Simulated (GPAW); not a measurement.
NaTiS2 (P-3m1), Ti K edge of atom 1, with 6 S at 2.50 Å (octahedral, site symmetry -3m). Method: GPAW, LDA, excited-electron core hole (neutral cell), 16-atom cell with 6.7 Å between holes, 4×4×4 k points, dipole transitions, Gaussian full width 0.94 eV up to 4 eV, rising linearly to 3.5 eV at 25 eV.

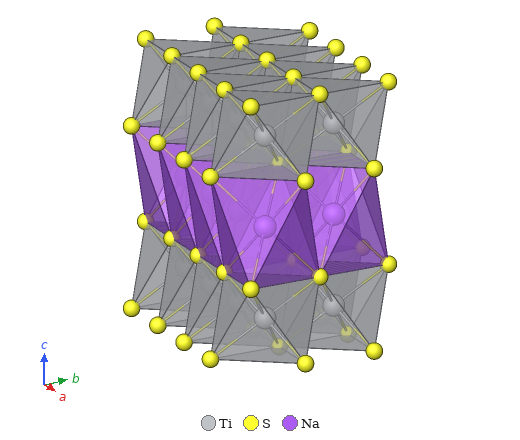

The structure (titanium light grey, sulfur yellow, sodium purple). 3×1×1 cells are drawn. Some periodic images of atoms are drawn too.

```
Ti S Na
1.0
     3.55738    0.00000    0.00000
    -1.77869    3.08078    0.00000
     0.00000    0.00000    6.72082
Ti S Na
1 2 1
Direct
  0.00000 0.00000 0.00000
  0.33333 0.66667 0.21106
  0.66667 0.33333 0.78894
  0.00000 0.00000 0.50000
```

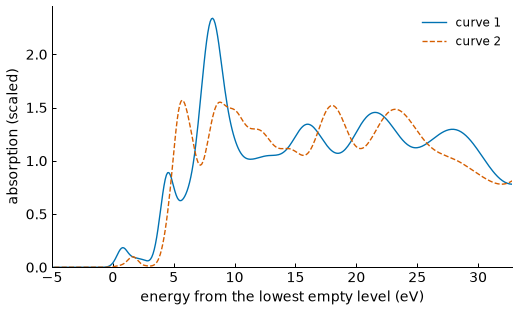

Energy from the lowest empty level; a common scale on which the isotropic spectrum has a mean of 1 over the first 20 eV.

Q: The curves are for the electric vector along different Cartesian axes of the cell as given, averaged over the symmetry-equivalent atoms. Which is which?

Curve 1: along x (⊥ c) (the other in-plane axis gives the same curve within 3 %), main maxima 0.8 eV (0.18), 8.2 eV (2.34), 16.0 eV (1.34) and 21.5 eV (1.45). Curve 2: along z (c), main maxima 1.6 eV (0.10), 5.7 eV (1.57), 8.8 eV (1.55) and 18.0 eV (1.52). A K edge sees empty p states. The first eV above the zero hold little dipole weight, as the lowest empty bands are of d character; the main edge, of 4p character, rises through 0.6 near 4 eV above the zero. Each direction probes the empty orbitals that point along it. The primitive cell holds an odd number of electrons, so a spin-paired run has to come out metallic; that is right for a metal, but some such compounds are magnetic or distorted insulators. Quadrupole 1s→3d transitions, which feed the pre-edge, are not in the dipole spectrum.

Wall times of the underlying runs (GPAW, LDA, NaTiS2, cutoff 500 eV), all on 4 MPI ranks of Arm Neoverse V2, shared host:

| run | atoms | k-mesh | spectrum's k-mesh | empty bands | core hole | wall time |
| --- | --- | --- | --- | --- | --- | --- |
| SCF | 4 | 8×8×4 | – | – | – | 22 s |
| core-level spectrum | 16 | 4×4×4 | 4×4×4 | 198 | XCH | 12 min |

[Banner, clock and machine lines of the logs are left out without a mark of their own.]

[Logs are printed without paths, hosts, clocks, repeated set-up lines and the standing remarks that a program may print on its own settings, such as how far it seeks lower states.]

[Hosts, paths, dates, database ids (printed as entryN), source tags and the programs' standing remarks are cut or masked in the printed files.]

[Lists of maxima count a maximum above −3 eV only where it reaches 4 % of the highest in the window and stands out from its surroundings by 2 % of it (1.5 % where it reaches 55 %); shoulders and weaker maxima are passed over, and of the rest the first, up to two pre-edge ones and the few strongest are named.]
